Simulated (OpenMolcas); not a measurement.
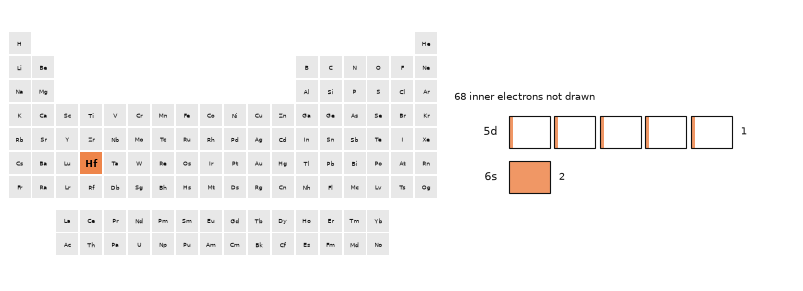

Left, the place of hafnium in the periodic table; right, the outer shells of the leading configuration of the lowest level: a box for each of the 2l + 1 orbitals, shaded by the share of the shell that is filled, with the electron count at the right.

Multiconfigurational calculation, with input and output: Hf⁺

Hf⁺. Computed at this level: state-averaged SS-CASPT2, IPEA shift 0.75, imaginary shift 0.2 hartree, closed shells 4f 5s 5p correlated, active space 3 electrons in the shells 5d 6s, basis ANO-RCC-VDZ, DKH2 scalar Hamiltonian, spin-orbit coupling by RASSI with atomic mean-field integrals (OpenMolcas).

### The input
```
&GATEWAY
Coord
1

Hf 0.0 0.0 0.0
Basis=ANO-RCC-VDZ
Group=XYZ
NoMove
AngMom=0.0 0.0 0.0
AMFI
&SEWARD
&RASSCF
FileOrb=start.orb
Symmetry=1
Spin=2
nActEl=3 0 0
Inactive=15 19
Ras2=6 0
CIRoot=29 29 1
SDav=70
CIMx=300
Iter=120 100
PrWF=0.3
OrbListing=Nothing
MaxOrb=0
Atom
>>> COPY $Project.JobIph JOB001
&RASSCF
FileOrb=start.orb
Symmetry=1
Spin=4
nActEl=3 0 0
Inactive=15 19
Ras2=6 0
CIRoot=20 20 1
SDav=20
CIMx=300
Iter=120 100
PrWF=0.3
OrbListing=Nothing
MaxOrb=0
Atom
CIOnly
>>> COPY $Project.JobIph JOB002
&RASSI
NrOfJobIphs=2 29 17
1 2 3 4 5 6 7 8 9 10 11 12 13 14 15 16 17 18 19 20 21 22 23 24 25 26 27
28 29
1 2 3 4 5 6 7 8 9 10 11 12 13 14 15 16 17
IphNames
JOB001
JOB002
EJob
SpinOrbit
DIPRint=1.0
SOCoupling=1000.0
Subsets=2
MEES
Property=10
'ANGMOM' 1 'ANGMOM' 2 'ANGMOM' 3 'MLTPL  1' 1 'MLTPL  1' 2 'MLTPL  1' 3
'AMFI' 1 'AMFI' 2 'AMFI' 3 'MLTPL  2' 6
SOProperty=3
'ANGMOM' 1 'ANGMOM' 2 'ANGMOM' 3
>>> COPY JOB001 $Project.JobIph
&CASPT2
Multistate=29 1 2 3 4 5 6 7 8 9 10 11 12 13 14 15 16 17 18 19 20 21 22
23 24 25 26 27 28 29
Frozen=14 9
IPEA=0.75
Imaginary=0.2
MaxIter=60
WThr=0.0 0.3 0.05
PrWF=0.5
NoMix
>>> COPY JOB002 $Project.JobIph
&CASPT2
Multistate=17 1 2 3 4 5 6 7 8 9 10 11 12 13 14 15 16 17
Frozen=14 9
IPEA=0.75
Imaginary=0.2
MaxIter=60
WThr=0.0 0.3 0.05
PrWF=0.5
NoMix
```

The file start.orb holds starting orbitals from an earlier step. A driver script formed the levels outside the program, from RASSI's spin-orbit matrix and the CASPT2 energies (for multi-state variants, the effective Hamiltonian), averaged over the components of each term or state. The log and the time are those of the CASPT2 step.

Command:
```bash
OMP_NUM_THREADS=1 MOLCAS_MEM=2252 MOLCAS_PROJECT=a pymolcas a.inp > a.log  # once for each step of the input, in one work folder
```

### Output (extracts)
```
--- CASPT2 ---
Orbital specifications:
      -----------------------

      Symmetry species                           1   2
                                                ag  au
      Frozen orbitals                           14   9
      Inactive orbitals                          1  10
      Active orbitals                            6   0
      Secondary orbitals                         6  13
      Deleted orbitals                           0   0
      Number of basis functions                 27  32
Type of calculation                        MS-CASPT2
      Fock operator                              state-specific
      IPEA shift                                 0.75
      Real shift                                 0.00
      Imaginary shift                            0.20
      The input orbitals will be transformed to quasi-canonical
Reference energy:      -15063.7939290462
      E2 (Non-variational):      -0.6264472956
      Shift correction:          -0.0013346162
      E2 (Variational):          -0.6277819119
      Total energy:          -15064.4217109581
      Residual norm:              0.0000003028
      Reference weight:           0.90435
      Contributions to the CASPT2 correlation energy
      Active & Virtual Only:         -0.0132630599
      One Inactive Excited:          -0.0592387216
      Two Inactive Excited:          -0.5539455142
Reference energy:      -15063.7939290462
      E2 (Non-variational):      -0.6260689245
      Shift correction:          -0.0012751716
      E2 (Variational):          -0.6273440961
      Total energy:          -15064.4212731422
      Residual norm:              0.0000002963
      Reference weight:           0.90502
      Contributions to the CASPT2 correlation energy
      Active & Virtual Only:         -0.0128949756
      One Inactive Excited:          -0.0592292847
      Two Inactive Excited:          -0.5539446642
::    CASPT2 Root  1     Total energy: -15064.42171096
::    CASPT2 Root  2     Total energy: -15064.42127314
::    CASPT2 Root  3     Total energy: -15064.42054297
::    CASPT2 Root  4     Total energy: -15064.42127611
::    CASPT2 Root  5     Total energy: -15064.42172278
::    CASPT2 Root  6     Total energy: -15064.35787812
::    CASPT2 Root  7     Total energy: -15064.35784353
::    CASPT2 Root  8     Total energy: -15064.35803223
::    CASPT2 Root  9     Total energy: -15064.35778188
::    CASPT2 Root 10     Total energy: -15064.35781159
::    CASPT2 Root 11     Total energy: -15064.35775269
::    CASPT2 Root 12     Total energy: -15064.35767508
::    CASPT2 Root 13     Total energy: -15064.35572324
::    CASPT2 Root 14     Total energy: -15064.35572355
::    CASPT2 Root 15     Total energy: -15064.35572336
::    CASPT2 Root 16     Total energy: -15064.34513163
::    CASPT2 Root 17     Total energy: -15064.34531693
::    CASPT2 Root 18     Total energy: -15064.34482718
::    CASPT2 Root 19     Total energy: -15064.34505204
::    CASPT2 Root 20     Total energy: -15064.34529676
::    CASPT2 Root 21     Total energy: -15064.34480936
::    CASPT2 Root 22     Total energy: -15064.34478887
::    CASPT2 Root 23     Total energy: -15064.34618440
::    CASPT2 Root 24     Total energy: -15064.34599251
::    CASPT2 Root 25     Total energy: -15064.35397777
::    CASPT2 Root 26     Total energy: -15064.35417443
::    CASPT2 Root 27     Total energy: -15064.35434320
::    CASPT2 Root 28     Total energy: -15064.35441660
::    CASPT2 Root 29     Total energy: -15064.35439808
::    MS-CASPT2 Root  1     Total energy: -15064.42431674
--- CASPT2 ---
Orbital specifications:
      -----------------------

      Symmetry species                           1   2
                                                ag  au
      Frozen orbitals                           14   9
      Inactive orbitals                          1  10
      Active orbitals                            6   0
      Secondary orbitals                         6  13
      Deleted orbitals                           0   0
      Number of basis functions                 27  32
Type of calculation                        MS-CASPT2
      Fock operator                              state-specific
      IPEA shift                                 0.75
      Real shift                                 0.00
      Imaginary shift                            0.20
      The input orbitals will be transformed to quasi-canonical
Reference energy:      -15063.7906413083
      E2 (Non-variational):      -0.6099601618
      Shift correction:          -0.0006790362
      E2 (Variational):          -0.6106391980
      Total energy:          -15064.4012805063
      Residual norm:              0.0000000591
      Reference weight:           0.91701
      Contributions to the CASPT2 correlation energy
      Active & Virtual Only:         -0.0043415123
      One Inactive Excited:          -0.0587598245
      Two Inactive Excited:          -0.5468588249
Reference energy:      -15063.7906413083
      E2 (Non-variational):      -0.6097673120
      Shift correction:          -0.0006745733
      E2 (Variational):          -0.6104418854
      Total energy:          -15064.4010831936
      Residual norm:              0.0000000625
      Reference weight:           0.91715
      Contributions to the CASPT2 correlation energy
      Active & Virtual Only:         -0.0043234013
      One Inactive Excited:          -0.0586317543
      Two Inactive Excited:          -0.5468121564
::    CASPT2 Root  1     Total energy: -15064.40128051
::    CASPT2 Root  2     Total energy: -15064.40108319
::    CASPT2 Root  3     Total energy: -15064.40122326
::    CASPT2 Root  4     Total energy: -15064.40156018
::    CASPT2 Root  5     Total energy: -15064.40162852
::    CASPT2 Root  6     Total energy: -15064.40089881
::    CASPT2 Root  7     Total energy: -15064.40102588
::    CASPT2 Root  8     Total energy: -15064.36813416
::    CASPT2 Root  9     Total energy: -15064.36813412
::    CASPT2 Root 10     Total energy: -15064.36813410
::    CASPT2 Root 11     Total energy: -15064.33039857
::    CASPT2 Root 12     Total energy: -15064.33132333
::    CASPT2 Root 13     Total energy: -15064.33047606
::    CASPT2 Root 14     Total energy: -15064.33061776
::    CASPT2 Root 15     Total energy: -15064.33053775
::    CASPT2 Root 16     Total energy: -15064.33136308
::    CASPT2 Root 17     Total energy: -15064.33086676
::    MS-CASPT2 Root  1     Total energy: -15064.40180347
::    MS-CASPT2 Root  2     Total energy: -15064.40163661
::    MS-CASPT2 Root  3     Total energy: -15064.40150750
::    MS-CASPT2 Root  4     Total energy: -15064.40131634
::    MS-CASPT2 Root  5     Total energy: -15064.40118433
::    MS-CASPT2 Root  6     Total energy: -15064.40074365
::    MS-CASPT2 Root  7     Total energy: -15064.40056003
::    MS-CASPT2 Root  8     Total energy: -15064.36813336
::    MS-CASPT2 Root  9     Total energy: -15064.36811563
::    MS-CASPT2 Root 10     Total energy: -15064.36810216
::    MS-CASPT2 Root 11     Total energy: -15064.33165868
::    MS-CASPT2 Root 12     Total energy: -15064.33143107
::    MS-CASPT2 Root 13     Total energy: -15064.33105959
```

### Spin-orbit levels, grouped by J and assigned (the lowest 15)

```tsv
Configuration	Level	E (eV)	LS purity (%)	Landé g
5d 6s²	²D₃/₂	0	90	0.764
5d 6s²	²D₅/₂	0.3207	79	1.168
5d² 6s	⁴F₃/₂	0.4537	88	0.446
5d² 6s	⁴F₅/₂	0.6268	80	1.063
5d² 6s	⁴F₇/₂	0.7972	99	1.237
5d² 6s	⁴F₉/₂	1.075	98	1.330
5d² 6s	⁴P₁/₂	1.561	99	2.653
5d² 6s	⁴P₃/₂	1.638	96	1.696
5d² 6s	J = 5/2 (even, mixed)	1.696	47	1.287
5d² 6s	²F₅/₂	1.795	63	1.129
5d² 6s	J = 3/2 (even, mixed)	1.880	53	1.035
5d² 6s	²P₁/₂	1.936	99	0.683
5d² 6s	²F₇/₂	2.106	72	1.074
5d² 6s	J = 3/2 (even, mixed)	2.293	44	0.933
5d² 6s	²D₅/₂	2.293	74	1.234
```

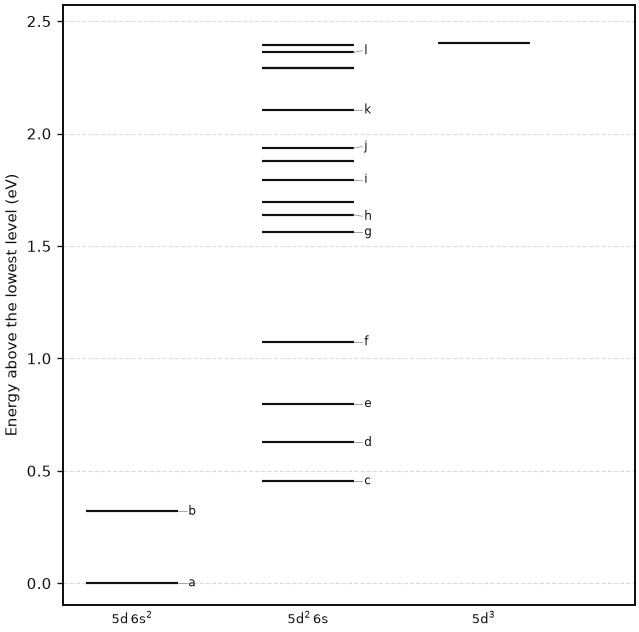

The lowest computed levels of Hf II (Hf⁺), 12 of them lettered. a: 5d 6s² ²D₃/₂ at 0; b: 5d 6s² ²D₅/₂ at 0.321 eV; c: 5d² 6s ⁴F₃/₂ at 0.454 eV; d: 5d² 6s ⁴F₅/₂ at 0.627 eV; e: 5d² 6s ⁴F₇/₂ at 0.797 eV; f: 5d² 6s ⁴F₉/₂ at 1.07 eV; g: 5d² 6s ⁴P₁/₂ at 1.56 eV; h: 5d² 6s ⁴P₃/₂ at 1.64 eV; i: 5d² 6s ²F₅/₂ at 1.80 eV; j: 5d² 6s ²P₁/₂ at 1.94 eV; k: 5d² 6s ²F₇/₂ at 2.11 eV; l: 5d² 6s ²G₉/₂ at 2.36 eV.

### Key numbers

- outcome: converged; degenerate states are split by up to 306 cm⁻¹
- lowest level: 5d 6s² ²D₃/₂
- first excited level: 5d 6s² ²D₅/₂, 2,587 cm⁻¹ (measured: 3,051)
- energy of the lowest spin-free term: −15064.42131 hartree
- energy of the lowest spin-orbit level: −15064.43131 hartree
- CASPT2 correlation energy: −0.6274 hartree
- largest spread among components of a term: 306.3 cm⁻¹
- lowest reference weight: 0.904
- hardware: 1 thread of Intel Xeon @ 2.50GHz (Skylake/Cascade Lake), 64 GiB of memory available, shared host
- wall time: 15 s

### Notes

The components of ²G, which symmetry makes degenerate, are split by 306 cm⁻¹ in CASPT2, and those of 5 more by over 50 cm⁻¹. This is an artefact; the levels of such states rest on averages and are uncertain by about as much. The run is of multi-state type; this report uses its single-state energies. Caveats: single d shell misplaces d against s configurations; only configurations of the active space are included; spin-free states above about 25,000 cm⁻¹ are left out of the spin-orbit step.
